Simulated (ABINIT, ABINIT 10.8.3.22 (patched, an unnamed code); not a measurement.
**How the form of the self-energy moves the gap of BAs (F-43m)**

How much does the gap of BAs (F-43m) depend on the approximation to the self-energy?

Main program and level: ABINIT 10.8.3.22 (patched build); LDA and many-body steps on it, plane waves.

**Experimental background.**

- Gap 1.82 eV: indirect gap from Tauc plot of optical absorption; UV-visible absorption, indirect Tauc plot; 300 K; bulk crystal (three thin as-grown single crystals with the same absorption edge) (“Photoluminescence mapping and time-domain thermo-photoluminescence for rapid imaging and measurement of thermal conductivity of boron arsenide”, 2019, arxiv:1910.07149).

- Gap 4.12 eV: direct gap from square of absorption coefficient, average of two samples; spectroscopic ellipsometry; 300 K; bulk crystal (CVT-grown opaque bulk crystals) (“Optical properties of cubic boron arsenide”, 2019, arxiv:1911.04914).

- Gap 2.02 eV: indirect gap from square root of absorption coefficient, average of three samples; transmission and reflection spectroscopy; 300 K; bulk crystal (CVT-grown platelets about 10 um thick) (“Optical properties of cubic boron arsenide”, 2019, arxiv:1911.04914).

## 1. Set-up

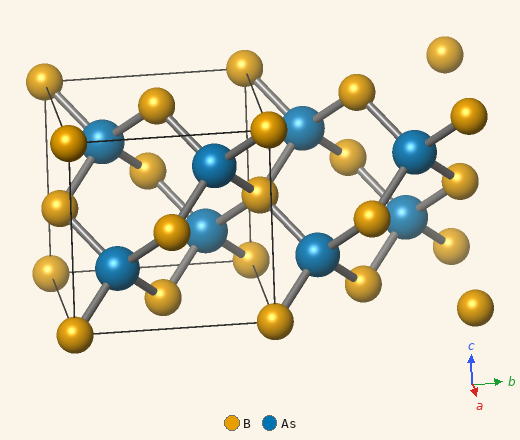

Start, viewed slightly off an axis; boron orange, arsenic blue. 1×2×1 cells are drawn. This picture shows the conventional cell, with its axes. Bonds to atoms that aren't drawn are left out. Some periodic images of atoms are drawn too.

The cell and positions come from the Crystallography Open Database and are kept as given unless a step says otherwise.

## 2. Empty states on the mesh, 4×4×4 mesh, 98 bands

This step: ABINIT 10.8.3.22 (patched build); DFT, LDA, plane waves, norm-conserving pseudopotentials.

The sums over transitions need many empty states on a uniform mesh; this step solves for them.

run.abi

```
acell 3*1.0 Angstrom
rprim 
  -0.000000000000 2.388500000000 2.388500000000
  2.388500000000 -0.000000000000 2.388500000000
  2.388500000000 2.388500000000 -0.000000000000
ntypat 2
znucl 5 33
natom 2
typat 1 2
xred 
  0.000000000000 0.000000000000 0.000000000000
  0.250000000000 0.250000000000 0.250000000000
pp_dirpath "pseudos"
pseudos "B.upf, As.upf"
ecut 34
ngkpt 4 4 4
nshiftk 1
shiftk 0 0 0
kptopt 1
chksymbreak 0
iscf -2
irdden 1
istwfk *1
nband 98
nbdbuf 8
tolwfr 1e-09
nstep 60
prtvol 0
indata_prefix "in"
outdata_prefix "out"
tmpdata_prefix "tmp"
```

Launch:

```bash
> abinit run.abi > log
```

Numbers of over 12 decimals in the logs are rounded to 6 here.

Log:

```text
.Version 10.8.3.22 of ABINIT. v10.8.2 released Aug 2026.

 Symmetries : space group F-4 3 m (#216); Bravais cF (face-center cubic)
[... echo of the input left out ...]
== DATASET  1 ==================================================================
-   mpi_nproc: 1, omp_nthreads: -1 (-1 if OMP is not activated)

--- !DatasetInfo
iteration_state: {dtset: 1, }
dimensions: {natom: 2, nkpt: 8, mband: 98, nsppol: 1, nspinor: 1, nspden: 1, mpw: 1807, }
cutoff_energies: {ecut:  34.0, pawecutdg:  -1.0, }
[...]
4.11898    4.22843    4.22843    4.22843    4.27854    4.27854    4.28509    4.28509
   4.28509    4.29212    4.36360    4.36360    4.36360    4.51237    4.51349    4.51401
   4.51451    4.51985
 prteigrs : prtvol=0 or 1, do not print more k-points.

== END DATASET(S) ==============================================================
================================================================================

 -outvars: echo values of variables after computation  --------
            nband          98
             nkpt           8
          spgroup         216
 [... the other variables as echoed above ...]

 Calculation completed.
```

Elapsed: 33 s, on 1 MPI rank of Arm Neoverse V1, shared host; peak memory 0.08 GiB.

Numbers from this step:

| Item | Value |
| --- | --- |
| gap | 1.352 eV |
| k of the valence top | 0, 0, 0 |
| k of the conduction bottom | 0.5, 0.5, 0 |
| least direct gap | 3.265 eV |
| k points computed | 8 |
| lowest point of the top converged band, above the valence top | 104.1148 eV |

On this mesh the gap is 1.352 eV.

The density comes from a self-consistent run that is not shown.

## 3. Screening, 4×4×4 mesh, 42 bands, screening to 141.5 eV

The RPA dielectric matrix is built and inverted for each q.

This step: RPA screening on LDA, plane waves, norm-conserving pseudopotentials.

run.abi, as its differences from that of step 2:

```diff
@@ -20,10 +20,11 @@
 chksymbreak 0
-iscf -2
-irdden 1
 istwfk *1
-nband 98
-nbdbuf 8
-tolwfr 1e-09
-nstep 60
-prtvol 0
+occopt 1
+irdwfk 1
+optdriver 3
+nband 42
+ecuteps 5.2
+inclvkb 2
+awtr 1
+symchi 1
 indata_prefix "in"
```

Launch:

```bash
> abinit run.abi > log
```

Log:

```text
.Version 10.8.3.22 of ABINIT. v10.8.2 released Aug 2026.

 Symmetries : space group F-4 3 m (#216); Bravais cF (face-center cubic)
[... echo of the input left out ...]
== DATASET  1 ==================================================================
-   mpi_nproc: 1, omp_nthreads: -1 (-1 if OMP is not activated)

--- !DatasetInfo
iteration_state: {dtset: 1, }
dimensions: {natom: 2, nkpt: 8, mband: 42, nsppol: 1, nspinor: 1, nspden: 1, mpw: 1807, }
cutoff_energies: {ecut:  34.0, pawecutdg:  -1.0, }
electrons: {nelect:   1.80000000E+01, charge:   0.00000000E+00, occopt:   1.00000000E+00, tsmear:   1.00000000E-02, }

 SCREENING: Calculation of the susceptibility and dielectric matrices

 Based on a program developped by R.W. Godby, V. Olevano, G. Onida, and L. Reining.
 Incorporated in ABINIT by V. Olevano, G.-M. Rignanese, and M. Torrent.
.Using double precision arithmetic ; gwpc =  8

[... cell and pseudopotentials left out ...]
--------------------------------------------------------------------------------

 ==== K-mesh for the wavefunctions ====
 Number of points in the irreducible wedge :     8
[... list of points left out ...]
 Together with 24 symmetry operations and time-reversal symmetry
 yields    64 points in the full Brillouin Zone.

 ==== Q-mesh for the screening function ====
 Number of points in the irreducible wedge :     8
[... list of points left out ...]
 Together with 24 symmetry operations and time-reversal symmetry
 yields    64 points in the full Brillouin Zone.

 setmesh: FFT mesh size selected  =    24x   24x   24
          total number of points  =        13824

 vcoul_init : cutoff-mode = AUXILIARY_FUNCTION
 q-points for optical limit:   1
     1)      0.000010    0.000020    0.000030

- screening: taking advantage of time-reversal symmetry
- Maximum band index for partially occupied states nbvw = 9
- Remaining bands to be divided among processors   nbcw = 33
- Number of bands treated by each node ~33

 Number of electrons calculated from density =   18.0000; Expected =   18.0000
 average of density, n =  0.097875
 r_s =    1.3461
 omega_plasma =   30.1780 [eV]

 calculating chi0 at frequencies [eV] :
  1    0.000000E+00    0.000000E+00
  2    0.000000E+00    3.017802E+01

--------------------------------------------------------------------------------
  q-point number  1        q = ( 0.000000, 0.000000, 0.000000) [r.l.u.]
--------------------------------------------------------------------------------
[... chi0 elements left out ...]
 For q-point:  0.000010 0.000020 0.000030
  dielectric constant =  14.1009
  dielectric constant without local fields =  15.4648

  Average fulfillment of the sum rule on Im[epsilon] for q-point    1 :     44.42  [%]
[... wings left out ...]
  q-point number  2        q = ( 0.250000, 0.000000, 0.000000) [r.l.u.]
--------------------------------------------------------------------------------
[... chi0 elements left out ...]
  Average fulfillment of the sum rule on Im[epsilon] for q-point    2 :     57.71  [%]

 [... 6 further q-points ...]
```

The job ended after 12 s (1 MPI rank; peak memory 0.14 GiB).

This step gave:

| Item | Value |
| --- | --- |
| ε∞ with local fields, on this mesh, along the program's q direction | 14.10 |
| the same without local fields | 15.46 |
| plasma frequency | 30.18 eV |
| plane waves in the screening matrix | 113 |

Local fields lower ε∞ by 9 %. On a Γ-centred mesh this coarse the value itself is usually too large, while a short band sum pulls it down.

## 4. G0W0, Godby-Needs plasmon pole

The self-energy is evaluated for the states that the input lists, and the levels follow from it, in one-shot runs by the linearised quasiparticle equation.

This step: G0W0 on LDA, plane waves, norm-conserving pseudopotentials.

run.abi, as its differences from that of step 3:

```diff
@@ -23,8 +23,17 @@
 irdwfk 1
-optdriver 3
+optdriver 4
 nband 42
+gwcalctyp 0
+ecutsigx 34
+symsigma 1
+nkptgw 2
+kptgw 
+  0.0000000000 0.0000000000 0.0000000000
+  0.5000000000 0.5000000000 0.0000000000
+bdgw 
+  7 12
+  8 11
 ecuteps 5.2
-inclvkb 2
-awtr 1
-symchi 1
+irdscr 1
+ppmodel 1
 indata_prefix "in"
```

Launch:

```bash
> abinit run.abi > log
```

Log:

```text
.Version 10.8.3.22 of ABINIT. v10.8.2 released Aug 2026.

 Symmetries : space group F-4 3 m (#216); Bravais cF (face-center cubic)
[... echo of the input left out ...]
== DATASET  1 ==================================================================
-   mpi_nproc: 1, omp_nthreads: -1 (-1 if OMP is not activated)

--- !DatasetInfo
iteration_state: {dtset: 1, }
dimensions: {natom: 2, nkpt: 8, mband: 42, nsppol: 1, nspinor: 1, nspden: 1, mpw: 1807, }
cutoff_energies: {ecut:  34.0, pawecutdg:  -1.0, }
electrons: {nelect:   1.80000000E+01, charge:   0.00000000E+00, occopt:   1.00000000E+00, tsmear:   1.00000000E-02, }

 SIGMA: Calculation of the GW corrections

 Based on a program developped by R.W. Godby, V. Olevano, G. Onida, and L. Reining.
 Incorporated in ABINIT by V. Olevano, G.-M. Rignanese, and M. Torrent.
.Using double precision arithmetic ; gwpc =  8

[... cell and pseudopotentials left out ...]
--------------------------------------------------------------------------------

 ==== K-mesh for the wavefunctions ====
 Number of points in the irreducible wedge :     8
[... list of points left out ...]
 Together with 24 symmetry operations and time-reversal symmetry
 yields    64 points in the full Brillouin Zone.

 ==== Q-mesh for screening function ====
 Number of points in the irreducible wedge :     8
[... list of points left out ...]
 Together with 24 symmetry operations and time-reversal symmetry
 yields    64 points in the full Brillouin Zone.

 vcoul_init : cutoff-mode = AUXILIARY_FUNCTION
 q-points for optical limit:   1
     1)      0.000010    0.000020    0.000030
 setmesh: FFT mesh size selected  =    36x   36x   36
          total number of points  =        46656

 Number of electrons calculated from density =   18.0000; Expected =   18.0000
 average of density, n =  0.097875
 r_s =    1.3461
 omega_plasma =   30.1780 [eV]

 === KS Band Gaps ===
  >>>> For spin  1
   Minimum direct gap =   3.2646 [eV], located at k-point      :   0.0000  0.0000  0.0000
   Fundamental gap    =   1.3515 [eV], Top of valence bands at :   0.0000  0.0000  0.0000
                                       Bottom of conduction at :   0.5000  0.5000  0.0000
 SIGMA fundamental parameters:
 PLASMON POLE MODEL  1
 number of plane-waves for SigmaX                 1807
 number of plane-waves for SigmaC and W            113
 number of plane-waves for wavefunctions          1807
 number of bands                                    42
 number of independent spin polarizations            1
 number of spinorial components                      1
 number of k-points in IBZ                           8
 number of q-points in IBZ                           8
 number of symmetry operations                      24
 number of k-points in BZ                           64
 number of q-points in BZ                           64
 number of frequencies for dSigma/dE                 9
 frequency step for dSigma/dE [eV]                0.25
 number of omega for Sigma on real axis              0
 max omega for Sigma on real axis  [eV]           0.00
 zcut for avoiding poles [eV]                     0.10

 EPSILON^-1 parameters (SCR file):
 dimension of the eps^-1 matrix on file            113
 dimension of the eps^-1 matrix used               113
 number of plane-waves for wavefunctions          1807
 number of bands                                    42
 number of q-points in IBZ                           8
 number of frequencies                               2
 number of real frequencies                          1
 number of imag frequencies                          1

 matrix elements of self-energy operator (all in [eV])

 Perturbative Calculation

--- !SelfEnergy_ee
iteration_state: {dtset: 1, }
kpoint     : [   0.000,    0.000,    0.000, ]
spin       : 1
KS_gap     :    3.265
QP_gap     :    4.110
Delta_QP_KS:    0.846
data: !SigmaeeData |
     Band     E0 <VxcDFT>   SigX SigC(E0)      Z dSigC/dE  Sig(E)    E-E0       E
        7   6.440 -13.886 -15.788   1.512   0.806  -0.241 -14.200  -0.315   6.126
        8   6.440 -13.886 -15.788   1.512   0.806  -0.241 -14.200  -0.315   6.126
        9   6.440 -13.886 -15.788   1.512   0.806  -0.241 -14.200  -0.315   6.126
       10   9.705 -12.825  -8.273  -3.896   0.809  -0.237 -12.294   0.531  10.236
       11   9.705 -12.825  -8.273  -3.896   0.809  -0.237 -12.294   0.531  10.236
       12   9.705 -12.825  -8.273  -3.896   0.809  -0.237 -12.294   0.531  10.236

--- !SelfEnergy_ee
iteration_state: {dtset: 1, }
kpoint     : [   0.500,    0.500,    0.000, ]
spin       : 1
KS_gap     :    5.421
QP_gap     :    6.662
Delta_QP_KS:    1.242
data: !SigmaeeData |
     Band     E0 <VxcDFT>   SigX SigC(E0)      Z dSigC/dE  Sig(E)    E-E0       E
        8   2.371 -12.908 -16.448   2.751   0.792  -0.263 -13.533  -0.625   1.746
        9   2.371 -12.908 -16.448   2.751   0.792  -0.263 -13.533  -0.625   1.746
       10   7.792 -11.361  -6.620  -3.989   0.820  -0.220 -10.744   0.617   8.408
       11   7.889 -11.104  -6.492  -3.963   0.817  -0.224 -10.574   0.529   8.419

== END DATASET(S) ==============================================================
================================================================================

 -outvars: echo values of variables after computation  --------
           etotal      0.0000000000E+00
            nband          42
             nkpt           8
          spgroup         216
 [... the other variables as echoed above ...]

 Calculation completed.
```

Run time: 5.3 s. Hardware: 1 MPI rank; peak memory 0.15 GiB.

Numbers from this step:

| Quantity | Value |
| --- | --- |
| G0W0 gap on the points computed | 2.282 eV |
| starting gap on the mesh | 1.352 eV |
| k of the valence top | 0, 0, 0 |
| k of the conduction bottom | 0.5, 0.5, 0 |
| Z at the valence top | 0.806 |
| Z at the conduction bottom | 0.82 |
| least direct G0W0 gap on the computed points | 4.11 eV |

The gap on the mesh goes from 1.35 eV to 2.28 eV, a correction of +0.93 eV.

## 5. G0W0, Hybertsen-Louie plasmon pole

run.abi, as its differences from that of step 4:

```diff
@@ -37,3 +37,3 @@
 irdscr 1
-ppmodel 1
+ppmodel 2
 indata_prefix "in"
```

Launch:

```bash
> abinit run.abi > log
```

Log:

```text
.Version 10.8.3.22 of ABINIT. v10.8.2 released Aug 2026.

 Symmetries : space group F-4 3 m (#216); Bravais cF (face-center cubic)
[... echo of the input left out ...]
== DATASET  1 ==================================================================
-   mpi_nproc: 1, omp_nthreads: -1 (-1 if OMP is not activated)

--- !DatasetInfo
iteration_state: {dtset: 1, }
dimensions: {natom: 2, nkpt: 8, mband: 42, nsppol: 1, nspinor: 1, nspden: 1, mpw: 1807, }
cutoff_energies: {ecut:  34.0, pawecutdg:  -1.0, }
electrons: {nelect:   1.80000000E+01, charge:   0.00000000E+00, occopt:   1.00000000E+00, tsmear:   1.00000000E-02, }

 SIGMA: Calculation of the GW corrections

 Based on a program developped by R.W. Godby, V. Olevano, G. Onida, and L. Reining.
 Incorporated in ABINIT by V. Olevano, G.-M. Rignanese, and M. Torrent.
.Using double precision arithmetic ; gwpc =  8

[... cell and pseudopotentials left out ...]
--------------------------------------------------------------------------------

 ==== K-mesh for the wavefunctions ====
 Number of points in the irreducible wedge :     8
[... list of points left out ...]
 Together with 24 symmetry operations and time-reversal symmetry
 yields    64 points in the full Brillouin Zone.

 ==== Q-mesh for screening function ====
 Number of points in the irreducible wedge :     8
[... list of points left out ...]
 Together with 24 symmetry operations and time-reversal symmetry
 yields    64 points in the full Brillouin Zone.

 vcoul_init : cutoff-mode = AUXILIARY_FUNCTION
 q-points for optical limit:   1
     1)      0.000010    0.000020    0.000030
 setmesh: FFT mesh size selected  =    36x   36x   36
          total number of points  =        46656

 Number of electrons calculated from density =   18.0000; Expected =   18.0000
[...]
number of omega for Sigma on real axis              0
 max omega for Sigma on real axis  [eV]           0.00
 zcut for avoiding poles [eV]                     0.10

 EPSILON^-1 parameters (SCR file):
 dimension of the eps^-1 matrix on file            113
 dimension of the eps^-1 matrix used               113
 number of plane-waves for wavefunctions          1807
 number of bands                                    42
 number of q-points in IBZ                           8
 number of frequencies                               2
 number of real frequencies                          1
 number of imag frequencies                          1

 matrix elements of self-energy operator (all in [eV])

 Perturbative Calculation

--- !SelfEnergy_ee
iteration_state: {dtset: 1, }
kpoint     : [   0.000,    0.000,    0.000, ]
spin       : 1
KS_gap     :    3.265
QP_gap     :    4.235
Delta_QP_KS:    0.970
data: !SigmaeeData |
     Band     E0 <VxcDFT>   SigX SigC(E0)      Z dSigC/dE  Sig(E)    E-E0       E
        7   6.440 -13.886 -15.788   1.211   0.856  -0.168 -14.478  -0.592   5.848
        8   6.440 -13.886 -15.788   1.211   0.856  -0.168 -14.478  -0.592   5.848
        9   6.440 -13.886 -15.788   1.211   0.856  -0.168 -14.478  -0.592   5.848
[...]
--- !SelfEnergy_ee
iteration_state: {dtset: 1, }
kpoint     : [   0.500,    0.500,    0.000, ]
spin       : 1
KS_gap     :    5.421
QP_gap     :    6.781
Delta_QP_KS:    1.360
data: !SigmaeeData |
     Band     E0 <VxcDFT>   SigX SigC(E0)      Z dSigC/dE  Sig(E)    E-E0       E
[...]
10   7.792 -11.361  -6.620  -4.328   0.862  -0.160 -11.005   0.356   8.148
       11   7.889 -11.104  -6.492  -4.255   0.861  -0.162 -10.797   0.307   8.196

== END DATASET(S) ==============================================================
================================================================================

 -outvars: echo values of variables after computation  --------
           etotal      0.0000000000E+00
            nband          42
             nkpt           8
          spgroup         216
 [... the other variables as echoed above ...]

 Calculation completed.
```

Run time: 5.8 s. Hardware: 1 MPI rank; peak memory 0.15 GiB.

Numbers from this step:

- G0W0 gap on the points computed: 2.3 eV
- starting gap on the mesh: 1.352 eV
- k of the valence top: 0, 0, 0
- k of the conduction bottom: 0.5, 0.5, 0
- Z at the valence top: 0.856
- Z at the conduction bottom: 0.862
- least direct G0W0 gap on the computed points: 4.235 eV

Against G0W0 in ABINIT (4×4×4 mesh, 42 bands, screening to 141.5 eV, Godby-Needs plasmon pole), the gap moves by +0.018 eV.

## 6. G0W0, von der Linden-Horsch plasmon pole

run.abi, as its differences from that of step 5:

```diff
@@ -37,3 +37,3 @@
 irdscr 1
-ppmodel 2
+ppmodel 3
 indata_prefix "in"
```

Launch:

```bash
> abinit run.abi > log
```

Log:

```text
.Version 10.8.3.22 of ABINIT. v10.8.2 released Aug 2026.

 Symmetries : space group F-4 3 m (#216); Bravais cF (face-center cubic)
[... echo of the input left out ...]
== DATASET  1 ==================================================================
-   mpi_nproc: 1, omp_nthreads: -1 (-1 if OMP is not activated)

--- !DatasetInfo
iteration_state: {dtset: 1, }
dimensions: {natom: 2, nkpt: 8, mband: 42, nsppol: 1, nspinor: 1, nspden: 1, mpw: 1807, }
cutoff_energies: {ecut:  34.0, pawecutdg:  -1.0, }
[...]
Band     E0 <VxcDFT>   SigX SigC(E0)      Z dSigC/dE  Sig(E)    E-E0       E
[...]
10   7.792 -11.361  -6.620  -4.393   0.866  -0.154 -11.059   0.301   8.093
       11   7.889 -11.104  -6.492  -4.353   0.864  -0.157 -10.880   0.224   8.113

== END DATASET(S) ==============================================================
================================================================================

 -outvars: echo values of variables after computation  --------
           etotal      0.0000000000E+00
            nband          42
             nkpt           8
          spgroup         216
 [... the other variables as echoed above ...]

 Calculation completed.
```

Run time: 3.5 s. Hardware: 1 MPI rank; peak memory 0.14 GiB.

This step gave:

| Item | Value |
| --- | --- |
| G0W0 gap on the points computed | 2.285 eV |
| starting gap on the mesh | 1.352 eV |
| k of the valence top | 0, 0, 0 |
| k of the conduction bottom | 0.5, 0.5, 0 |
| least direct G0W0 gap on the computed points | 4.220 eV |

Against G0W0 in ABINIT (4×4×4 mesh, 42 bands, screening to 141.5 eV, Godby-Needs plasmon pole), the gap moves by +0.003 eV.

(Continued in part 2 of 2.)

[Paths, hosts, dates, memory and timing lines, banners, echoed tables and standing remarks are left out of the program output.]

[Logs are printed without paths, hosts, clocks, repeated set-up lines and the standing remarks that a program may print on its own settings, such as how far it seeks lower states.]

[Runs of the session that timed out or met a known fault of the program may be left out.]

[Hosts, paths, dates, database ids (printed as entryN), source tags and the programs' standing remarks are cut or masked in the printed files.]

[G0W0 gaps are taken among the corrected bands and points alone; a level outside them can change the order at an edge.]

[Where the unnamed code stands beside ABINIT at settings called matched, ABINIT's density can come from a denser mesh and the files from another edition; pairs whose starting gaps differed by over 0.03 eV were left out, so agreement reads better than it is.]
